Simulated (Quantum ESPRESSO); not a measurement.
# HfS2 (P-3m1): functionals and potentials for phonons

Aim: how far do the phonons of HfS2 (P-3m1) hang on the functional and the potentials?

Main program and level: Quantum ESPRESSO 7.5; DFT LDA, scalar-relativistic, plane waves, PseudoDojo norm-conserving pseudopotentials.

**What experiment says.**

For HfS2, 1T layered (bulk crystal), “Stress-Tuned Optical Transitions in Layered 1T-MX2 (M=Hf, Zr, Sn; X=S, Se) Crystals” (2022, pmc:9565717) quotes earlier work: lattice constant a (a, quoted experimental value) 3.63 Å [Literature value; measurement temperature not stated.]; lattice constant c (c, quoted experimental value) 5.86 Å [Literature value; measurement temperature not stated.].

“Stress-Tuned Optical Transitions in Layered 1T-MX2 (M= Hf, Zr, Sn; X= S, Se) Crystals” (2022, arxiv:2210.12074) quotes from earlier work for HfS2, 1T octahedral layered (bulk crystal): band gap (fundamental indirect gap, quoted from earlier experiment) 1.96 eV [Literature value; other experiments cited in the same table give 1.80 and 1.87 eV.].

For HfS2, 1T (CVT-grown single crystal with iodine transport agent, 300 K), “The effect of temperature and excitation energy on Raman scattering in bulk HfS2” (2022, arxiv:2212.05924) gives, by Raman scattering, 1.96 eV excitation: Raman mode (Eg (in-plane) at Gamma) 260.8 cm⁻¹; Raman mode (A1g (out-of-plane) at Gamma) 337.4 cm⁻¹.

Report form: the programs' logs are mostly left out.

## (1) Starting point

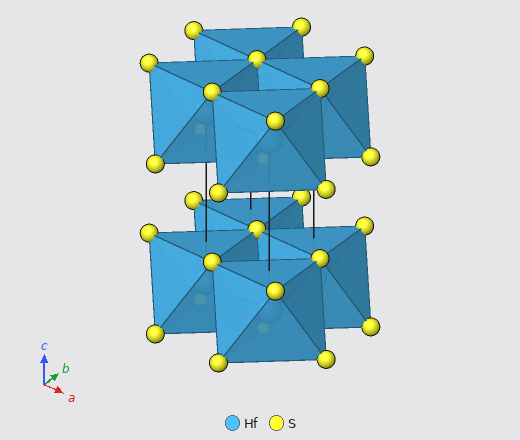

Start, viewed from a free direction; hafnium blue, sulfur yellow. Some periodic images of atoms are drawn too.

Structure file:

```
CELL_PARAMETERS angstrom
3.63966 0.00000 0.00000
-1.81983 3.15204 0.00000
0.00000 0.00000 6.05556
ATOMIC_POSITIONS crystal
Hf 0.00000 0.00000 0.00000
S 0.66667 0.33333 0.76395
S 0.33333 0.66667 0.23605
```

## (2) A first look

A cheap run with smearing and empty bands tells whether the crystal has a gap, which decides between fixed occupations and smearing later on.

File probe.in:

```
 &control
    calculation='scf',
    prefix='x',
    outdir='./tmp',
    pseudo_dir='./pseudo',
    tprnfor=.true.,
    tstress=.true.,
    verbosity='high',
 /
 &system
    ibrav=4,
    celldm(1)=6.87796849,
    celldm(3)=1.66376956,
    nat=3,
    ntyp=2,
    ecutwfc=58.0,
    occupations='smearing',
    smearing='gaussian',
    degauss=0.01,
 /
 &electrons
    conv_thr=1.0d-07,
    mixing_beta=0.7,
    electron_maxstep=100,
 /
ATOMIC_SPECIES
 Hf    178.4900  Hf.upf
 S      32.0600  S.upf
ATOMIC_POSITIONS crystal
 Hf     0.000000000   0.000000000   0.000000000
 S      0.666666670   0.333333330   0.763952050
 S      0.333333330   0.666666670   0.236047950
K_POINTS automatic
 6 6 4 0 0 0
```

Launch:

```bash
$ OMP_NUM_THREADS=1 mpirun -n 4 pw.x -nk 4 -in probe.in > probe.out
```

The job ended after 9.9 s (4 MPI ranks of Intel Xeon at 2.70GHz, shared host; 38 s of CPU time).

Read from the output:

```yaml
volume_per_atom: 23.16 Å³
pressure: -4.536 GPa
gap_on_the_k_mesh: 1.072 eV
```

A gap of 1.1 eV opens on this mesh, so the crystal is taken as an insulator; the start stands at -4.5 GPa.

## (3) Relaxing the cell and atoms

The relaxation runs at a cutoff a fifth above that of the response, since stress converges more slowly with the basis than frequencies do. Forces and stress are brought to rest with tight thresholds.

File relax.in:

```
 &control
    calculation='vc-relax',
    prefix='x',
    outdir='./tmp',
    pseudo_dir='./pseudo',
    tprnfor=.true.,
    tstress=.true.,
    forc_conv_thr=2.0d-05,
    etot_conv_thr=1.0d-07,
    nstep=40,
 /
 &system
    ibrav=4,
    celldm(1)=6.87796849,
    celldm(3)=1.66376956,
    nat=3,
    ntyp=2,
    ecutwfc=70,
    occupations='fixed',
    nbnd=14,
 /
 &electrons
    conv_thr=1.0d-11,
    mixing_beta=0.7,
    electron_maxstep=100,
 /
 &ions
 /
 &cell
    press_conv_thr=0.2,
 /
ATOMIC_SPECIES
 Hf    178.4900  Hf.upf
 S      32.0600  S.upf
ATOMIC_POSITIONS crystal
 Hf     0.000000000   0.000000000   0.000000000
 S      0.666666670   0.333333330   0.763952050
 S      0.333333330   0.666666670   0.236047950
K_POINTS automatic
 9 9 4 0 0 0
```

Launch:

```bash
$ OMP_NUM_THREADS=1 mpirun -n 4 pw.x -nk 4 -in relax.in > relax.out
```

Wall time 4.3 min (4 MPI ranks); 17 min of CPU time.

Step by step:

```
step  energy less that of the first step (eV)  largest force (eV/Å)  pressure (GPa)  volume (Å³)
   1                                   0.0000                0.3016           -4.61        69.47
   2                                  -0.0372                0.0440           -2.08        67.85
   3                                  -0.0483                0.2711           -0.10        66.51
   4                                  -0.0518                0.2585            0.13        66.14
   5                                  -0.0557                0.2025            0.13        65.80
   6                                  -0.0594                0.1117            0.01        65.35
   7                                  -0.0617                0.0175           -0.15        64.83
   8                                  -0.0636                0.0280           -0.24        64.42
   9                                  -0.0669                0.0671           -0.30        63.83
  10                                  -0.0713                0.0960           -0.30        63.05
  11                                  -0.0761                0.1089           -0.19        62.01
  12                                  -0.0781                0.0803           -0.09        61.54
  13                                  -0.0788                0.0374           -0.11        61.80
  14                                  -0.0790                0.0031           -0.02        61.93
  15                                  -0.0790                0.0003            0.00        61.92
  16                                  -0.0788                0.0003           -0.01        61.92
```

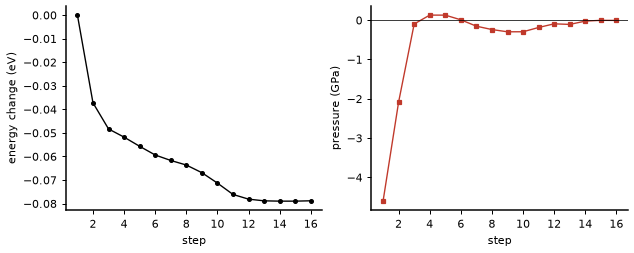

Energy and pressure along the relaxation.

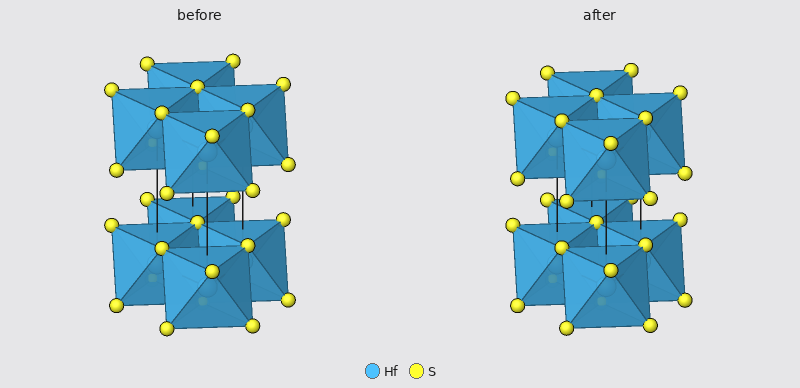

The structure before and after the relaxation, drawn at the same scale.

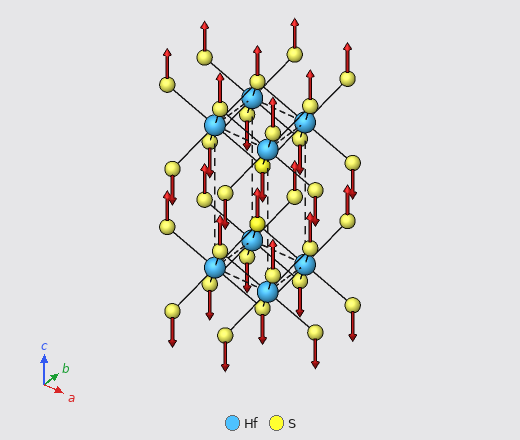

Displacements in the relaxation, exaggerated, measured against the changing cell; the longest in the cell stands for 0.10 Å. Some periodic images of atoms are drawn too.

```
conventional cell, symmetrised  before  after   change
                         a (Å)   3.640  3.549   -2.5 %
                         b (Å)   3.640  3.549   -2.5 %
                         c (Å)   6.056  5.675   -6.3 %
              volume (Å³/atom)   23.16  20.64  -10.9 %
```

The atoms that moved most (Å, as changes of fractional coordinates times the final cell):

```
atom     dx     dy      dz  length
  S2  0.000  0.000  -0.102   0.102
  S3  0.000  0.000   0.102   0.102
```

The relaxed structure:

```
Hf S
1.0
     3.54950    0.00000    0.00000
    -1.77475    3.07396    0.00000
     0.00000    0.00000    5.67529
Hf S
1 2
Direct
  0.00000 0.00000 0.00000
  0.66667 0.33333 0.74599
  0.33333 0.66667 0.25401
```

The last row of the table of steps is pw.x's closing run on a basis chosen anew for the final cell, so its energy can jump.

Read from the output:

```
volume per atom   : 20.64 Å³
pressure          : -0.005667 GPa
gap on the k-mesh : 0.6546 eV
```

The volume changes by -10.9 % from the cell with which this run began.

## (4) Ground state

The response is built on this ground state, so it is converged far tighter than an energy would need. With a gap, occupations are fixed, which also allows the response to an electric field.

File scf.in:

```
 &control
    calculation='scf',
    prefix='x',
    outdir='./tmp',
    pseudo_dir='./pseudo',
    tprnfor=.true.,
    tstress=.true.,
 /
 &system
    ibrav=4,
    celldm(1)=6.70757895,
    celldm(3)=1.59890053,
    nat=3,
    ntyp=2,
    ecutwfc=58.0,
    occupations='fixed',
    nbnd=14,
 /
 &electrons
    conv_thr=1.0d-12,
    mixing_beta=0.7,
    electron_maxstep=100,
 /
ATOMIC_SPECIES
 Hf    178.4900  Hf.upf
 S      32.0600  S.upf
ATOMIC_POSITIONS crystal
 Hf     0.000000000   0.000000000   0.000000000
 S      0.666666667   0.333333333   0.745994855
 S      0.333333333   0.666666667   0.254005145
K_POINTS automatic
 9 9 4 0 0 0
```

Launch:

```bash
$ OMP_NUM_THREADS=1 mpirun -n 4 pw.x -nk 4 -in scf.in > scf.out
```

Wall time 23 s (4 MPI ranks).

Read from the output:

| Quantity | Value |
| --- | --- |
| pressure | -0.007667 GPa |
| gap on the k-mesh | 0.6545 eV |

The cell stands at -0.0077 GPa, close enough for phonons.

## (5) Linear response at Γ

At q = 0 one unit cell holds all displacements; symmetry groups them into irreducible representations that are solved one by one. The response to a field gives ε∞ and the Born charges, which polar modes need.

File ph.in:

```
phonons
 &inputph
    prefix='x',
    outdir='./tmp',
    fildyn='g.dyn',
    tr2_ph=1.0d-18,
    epsil=.true.,
 /
0.000000000000 0.000000000000 0.000000000000
```

Launch:

```bash
$ OMP_NUM_THREADS=1 mpirun -n 4 ph.x -nk 4 -in ph.in > ph.out
```

Elapsed: 5.3 min, on 4 MPI ranks.

Read from the output:

```yaml
miss_of_the_charge_sum_rule: 0.09938 e
largest_acoustic_frequency_at_the_zone_centre_before_the_sum_rule: 0.66 cm⁻¹
highest_optical_zone_centre_mode_no_lo_to_term: 334.8 cm⁻¹
lowest_optical_zone_centre_mode: 154.7 cm⁻¹
mean_high_frequency_dielectric_constant: 10.75
largest_born_charge_in_size_third_of_the_trace: 5.412 e
```

Born charge (rows field, columns displacement), before the sum rule (e), principal values of the symmetric part by kind of site:

```
atom  atoms with these values    low  middle   high   mean
 Hf1                        1   2.15    7.04   7.04   5.41
  S2                        2  -3.57   -3.57  -1.08  -2.74
```

In full for S2:

```
-3.57  0.00  0.00
 0.00 -3.57  0.00
 0.00  0.00 -1.08
```

High-frequency dielectric tensor:

```
12.75  0.00  0.00
 0.00 12.75  0.00
 0.00  0.00  6.74
```

The acoustic modes at Γ come out as far as 0.7 cm⁻¹ from zero, where they should vanish, a small numerical error; the Born charges miss their sum rule by 0.099 e, too much: mesh or cutoff is short for the field response.

## (6) Zone-centre analysis

A rigid shift of the crystal must cost nothing, but grids and finite bases break this; the acoustic sum rule is imposed before the matrix is diagonalised again. With Born charges the intensities follow, and the static dielectric tensor.

File dynmat.in:

```
 &input
    fildyn='g.dyn',
    asr='crystal',
    fileig='dynmat.eig',
    lperm=.true.,
 /
```

Launch:

```bash
$ dynmat.x -in dynmat.in > dynmat.out
```

Wall time 0.68 s (1 thread).

Read from the output:

* mean static dielectric constant: 34.52

Unit eigenvectors of the mass-weighted matrix after the sum rule; no LO-TO term. Modes at Γ, with each element's share of the kinetic energy:

```
mode  frequency (cm⁻¹)  symmetry  Hf %  S %
   1               0.0  acoustic    74   26
   2               0.0  acoustic    74   26
   3               0.0  acoustic    74   26
   4             154.7        Eu    26   74
   5             154.7        Eu    26   74
   6             265.0        Eg     0  100
   7             265.0        Eg     0  100
   8             308.6       A2u    26   74
   9             334.8       A1g     0  100
```

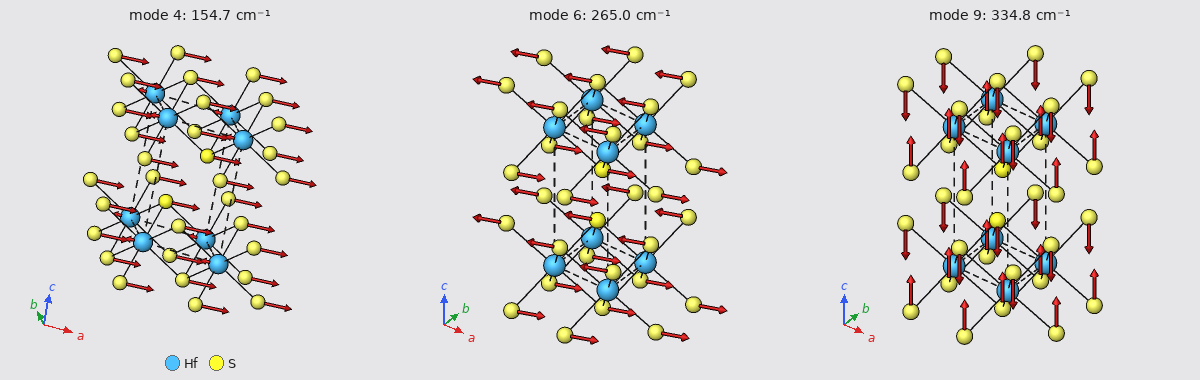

Displacement patterns of modes 4, 6 and 9 at Γ; arrows are exaggerated. Some periodic images of atoms are drawn too.

Degenerate modes summed, no LO-TO term. Lines of the infrared spectrum (strongest = 100):

```
position (cm⁻¹)  lines merged  label  IR intensity, relative
            155             2     Eu                     100
            265             2     Eg                     0.0
            309             1    A2u                     4.6
            335             1    A1g                     0.0
```

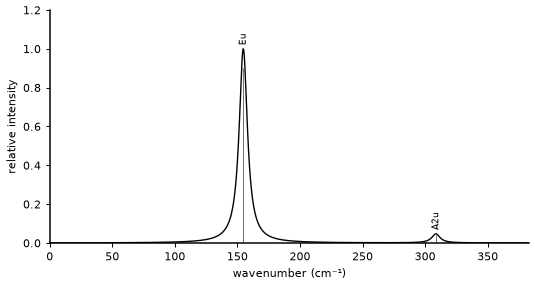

The infrared spectrum, broadened with Lorentzians of width 8 cm⁻¹; bars mark the lines.

Static dielectric tensor (ions relaxed, fixed cell):

```
48.00  0.00  0.00
 0.00 48.00  0.00
 0.00  0.00  7.56
```

The rule moves no optical mode by more than 0.1 cm⁻¹.

## (7) The LO-TO splitting (1 0 0)

A longitudinal polar mode sets up a macroscopic field that stiffens it; the term hangs on the direction from which q goes to zero.

File dynmat.in:

```
 &input
    fildyn='g.dyn',
    asr='crystal',
    fileig='dynmat.eig',
    q(1)=1.0,
    q(2)=0.0,
    q(3)=0.0,
 /
```

Launch:

```bash
$ dynmat.x -in dynmat.in > dynmat.out
```

The job ended after 0.7 s (1 thread).

This step gave:

| Quantity | Value |
| --- | --- |
| highest mode moved by the LO-TO term | 300.1 cm⁻¹ |

Zone-centre frequencies as printed; negative means imaginary. Modes:

```
mode  frequency (cm⁻¹)
   1                 0
   2                 0
   3                 0
   4             154.7
   5               265
   6               265
   7             300.1
   8             308.6
   9             334.8
```

The field moves one mode, from 155 to 300 cm⁻¹; the others stay.

## (8) The LO-TO splitting (0 0 1)

File dynmat.in:

```
 &input
    fildyn='g.dyn',
    asr='crystal',
    fileig='dynmat.eig',
    q(1)=0.0,
    q(2)=0.0,
    q(3)=1.0,
 /
```

Launch:

```bash
$ dynmat.x -in dynmat.in > dynmat.out
```

Elapsed: 0.72 s, on 1 thread.

Read from the output:

* highest mode moved by the LO-TO term: 326.9 cm⁻¹

Zone-centre frequencies as printed; negative means imaginary. Modes:

```
mode  frequency (cm⁻¹)
   1                 0
   2                 0
   3                 0
   4             154.7
   5             154.7
   6               265
   7               265
   8             326.9
   9             334.8
```

The field moves one mode, from 309 to 327 cm⁻¹; the others stay.

## (9) Modes along a direction of q (1 1 1)

File dynmat.in:

```
 &input
    fildyn='g.dyn',
    asr='crystal',
    fileig='dynmat.eig',
    q(1)=1.0,
    q(2)=1.0,
    q(3)=1.0,
 /
```

Launch:

```bash
$ dynmat.x -in dynmat.in > dynmat.out
```

Run time: 0.74 s. Hardware: 1 thread.

Read from the output:

- highest mode moved by the LO-TO term: 320.1 cm⁻¹

Zone-centre frequencies as printed; negative means imaginary. Modes:

```
mode  frequency (cm⁻¹)
   1                 0
   2                 0
   3                 0
   4             154.7
   5               265
   6               265
   7             267.2
   8             320.1
   9             334.8
```

The field moves 2 modes; the highest of them now lies at 320 cm⁻¹, where the highest that moved away lay at 309.

## (10) Relaxation, PBE, PseudoDojo NC

Each level has its own equilibrium cell, and frequencies belong to that cell.

The potential files change with the level, under the same file names as before.

This step: DFT PBE, scalar-relativistic, plane waves, PseudoDojo norm-conserving pseudopotentials (Quantum ESPRESSO 7.5).

Changes to relax.in since step 3:

```diff
@@ -13,4 +13,4 @@
     ibrav=4,
-    celldm(1)=6.87796849,
-    celldm(3)=1.66376956,
+    celldm(1)=6.70757895,
+    celldm(3)=1.59890053,
     nat=3,
@@ -36,4 +36,4 @@
  Hf     0.000000000   0.000000000   0.000000000
- S      0.666666670   0.333333330   0.763952050
- S      0.333333330   0.666666670   0.236047950
+ S      0.666666667   0.333333333   0.745994855
+ S      0.333333333   0.666666667   0.254005145
 K_POINTS automatic
```

Launch:

```bash
$ OMP_NUM_THREADS=1 mpirun -n 4 pw.x -nk 4 -in relax.in > relax.out
```

It took 4.4 min on 4 MPI ranks; 18 min of CPU time.

Relaxation path:

```
step  energy less that of the first step (eV)  largest force (eV/Å)  pressure (GPa)  volume (Å³)
   1                                   0.0000                0.4554            7.62        61.92
   2                                  -0.0784                0.1559            2.47        64.36
   3                                  -0.0929                0.3330            0.61        65.67
   4                                  -0.1022                0.3614           -0.29        66.71
   5                                  -0.1095                0.3225           -0.58        67.43
   6                                  -0.1183                0.2311           -0.65        68.27
   7                                  -0.1276                0.0772           -0.42        69.36
   8                                  -0.1336                0.0674           -0.02        70.34
   9                                  -0.1387                0.1444            0.31        71.08
  10                                  -0.1459                0.1808            0.60        72.01
  11                                  -0.1543                0.1461            0.72        73.33
  12                                  -0.1587                0.0541            0.48        74.76
  13                                  -0.1599                0.0068            0.22        75.86
  14                                  -0.1604                0.0076            0.04        76.94
  15                                  -0.1605                0.0028            0.00        77.44
  16                                  -0.1605                0.0005            0.00        77.49
  17                                  -0.1605                0.0001            0.00        77.48
  18                                  -0.1615                0.0001            0.02        77.48
```

```
     cell as run  before  after   change
           a (Å)   3.549  3.651   +2.8 %
           b (Å)   3.549  3.651   +2.8 %
           c (Å)   5.675  6.714  +18.3 %
volume (Å³/atom)   20.64  25.83  +25.1 %
```

The atoms that moved most (Å, as changes of fractional coordinates times the final cell):

```
atom     dx     dy      dz  length
  S3  0.000  0.000  -0.260   0.260
  S2  0.000  0.000   0.260   0.260
```

The relaxed structure:

```xyz
3
Lattice="3.6505 0.0000 0.0000 -1.8253 3.1614 0.0000 0.0000 0.0000 6.7138" Properties=species:S:1:pos:R:3 pbc="T T T"
Hf    0.0000    0.0000    0.0000
S     1.8253    1.0538    5.2687
S     0.0000    2.1076    1.4451
```

Numbers from this step:

| Property | Result |
| --- | --- |
| volume per atom | 25.83 Å³ |
| pressure | 0.017 GPa |
| gap on the k-mesh | 1.292 eV |

The volume changes by +25.1 % from the cell with which this run began.

## (11) Ground state, PBE, PseudoDojo NC

Changes to scf.in since step 4:

```diff
@@ -10,4 +10,4 @@
     ibrav=4,
-    celldm(1)=6.70757895,
-    celldm(3)=1.59890053,
+    celldm(1)=6.89848737,
+    celldm(3)=1.83914445,
     nat=3,
@@ -28,4 +28,4 @@
  Hf     0.000000000   0.000000000   0.000000000
- S      0.666666667   0.333333333   0.745994855
- S      0.333333333   0.666666667   0.254005145
+ S      0.666666667   0.333333333   0.784751212
+ S      0.333333333   0.666666667   0.215248788
 K_POINTS automatic
```

Launch:

```bash
$ OMP_NUM_THREADS=1 mpirun -n 4 pw.x -nk 4 -in scf.in > scf.out
```

It took 32 s on 4 MPI ranks; 2.1 min of CPU time.

Numbers from this step:

```
pressure : 0.015 GPa
```

## (12) Zone-centre response, PBE, PseudoDojo NC

It starts from a fresh copy of the ground state of step 11.

ph.in is that of step 5.

Launch:

```bash
$ OMP_NUM_THREADS=1 mpirun -n 4 ph.x -nk 4 -in ph.in > ph.out
```

Wall time 8.3 min (4 MPI ranks); 33 min of CPU time.

Read from the output:

```
miss of the charge sum rule                                       : 0.05133 e
largest acoustic frequency at the zone centre before the sum rule : 0.46 cm⁻¹
highest optical zone-centre mode (no LO-TO term)                  : 314.9 cm⁻¹
lowest optical zone-centre mode                                   : 141.7 cm⁻¹
mean high-frequency dielectric constant                           : 7.125
largest Born charge in size (third of the trace)                  : 4.958 e
```

Born charge (rows field, columns displacement), before the sum rule (e), principal values of the symmetric part by kind of site:

```
atom  atoms with these values    low  middle   high   mean
 Hf1                        1   1.38    6.75   6.75   4.96
  S2                        2  -3.40   -3.40  -0.69  -2.50
```

In full for Hf1:

```
6.75 0.00 0.00
0.00 6.75 0.00
0.00 0.00 1.38
```

The acoustic modes at Γ come out as far as 0.5 cm⁻¹ from zero, where they should vanish, a small numerical error; the Born charges miss their sum rule by 0.051 e, too much: mesh or cutoff is short for the field response.

(Part 1 of 2 ends here.)

[Host names and launcher messages were left out of these logs when they were recorded.]

[Logs are printed without paths, hosts, clocks, repeated set-up lines and the standing remarks that a program may print on its own settings, such as how far it seeks lower states.]

[Hosts, paths, dates, database ids (printed as entryN), source tags and the programs' standing remarks are cut or masked in the printed files.]
